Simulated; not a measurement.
GaN

```yaml
crystal:
  lattice:
    - [3.18000, 0.00000, 0.00000]
    - [-1.59000, 2.75396, 0.00000]
    - [0.00000, 0.00000, 5.16600]
  atoms:
    - { symbol: Ga, position: [0.66667, 0.33333, 0.50000] }
    - { symbol: Ga, position: [0.33333, 0.66667, 0.00000] }
    - { symbol: N, position: [0.66667, 0.33333, 0.87500] }
    - { symbol: N, position: [0.33333, 0.66667, 0.37500] }
```

Space group P6₃mc; computed pressure about 7 GPa in this cell.

Computed with Kohn-Sham DFT of a periodic cell, PBE, built-in PAW.

In a PAW calculation such maps are meaningful between the atoms, not at the nuclei.

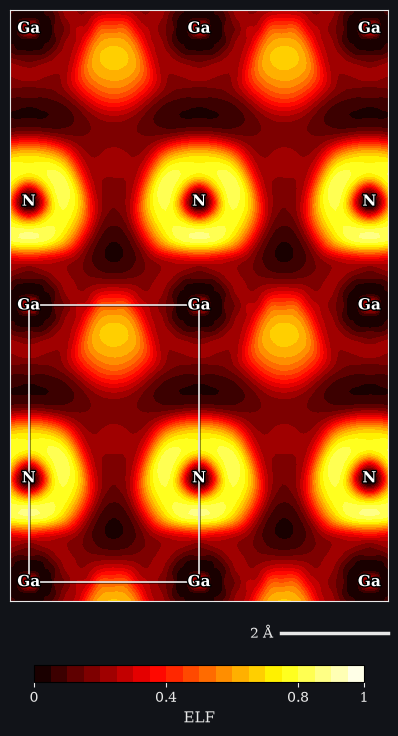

Figure 1. ELF on the (010) plane of the conventional cell.

What does the map show?

The plane passes through Ga and N nuclei. Atoms just off the plane (Ga, 0.9 Å away and N, 0.9 Å away) can leave unmarked features too. Ga–N (1.94 Å): the ELF peaks at about 0.85 in the valence shell of N, 0.6 Å from its nucleus, and is about 0.50 at the midpoint.

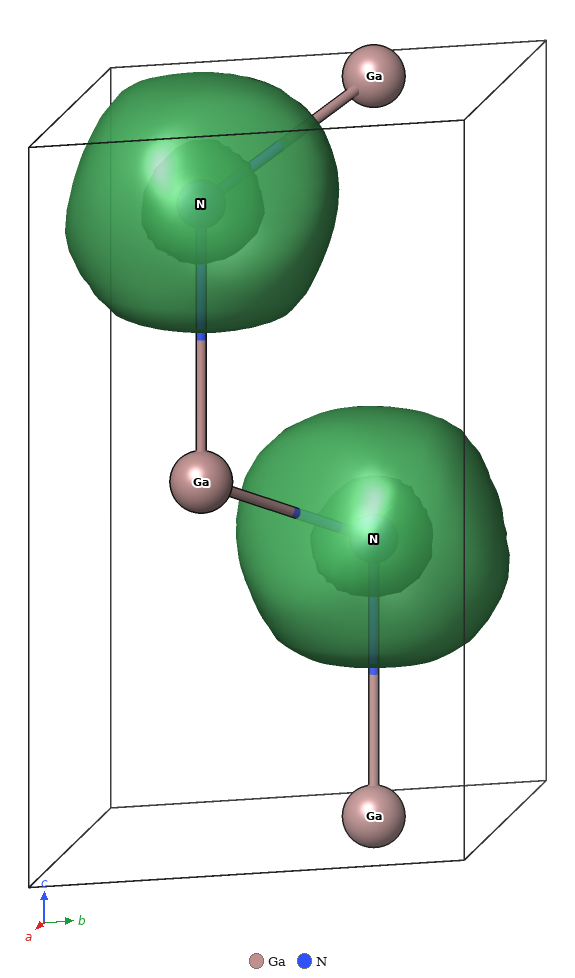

Figure 2. Isosurface of the electron localisation function at 0.65 (green), seen slightly off an axis. Only the valence region is drawn (cores and ρ < 0.01 e/Å³ removed). Sticks mark near contacts.

Where are the electrons localised?

At this value the surface marks out two regions wrapped around N (the valence shell of each), counted in one cell of 4 atoms. Regions shared between cells count once.

Metal or insulator at this level of theory?

It is gapped, with a Kohn–Sham gap of 2.0 eV on the k-point mesh (the band edges may lie off the mesh, which would make the gap smaller).

Run time: the PBE band structure behind this (4 atoms in its input) took 10 s of wall time on 2 threads of Intel Xeon at 2.5 GHz (Skylake/Cascade Lake), with a peak memory of 0.4 GiB. Launch command: `dft run input.yaml --threads 2 --pin off --max-ram 5632MiB --backend cpu --events-out ev --progress --plain --runs-dir out`. The host was shared with other jobs. The program was a development build.
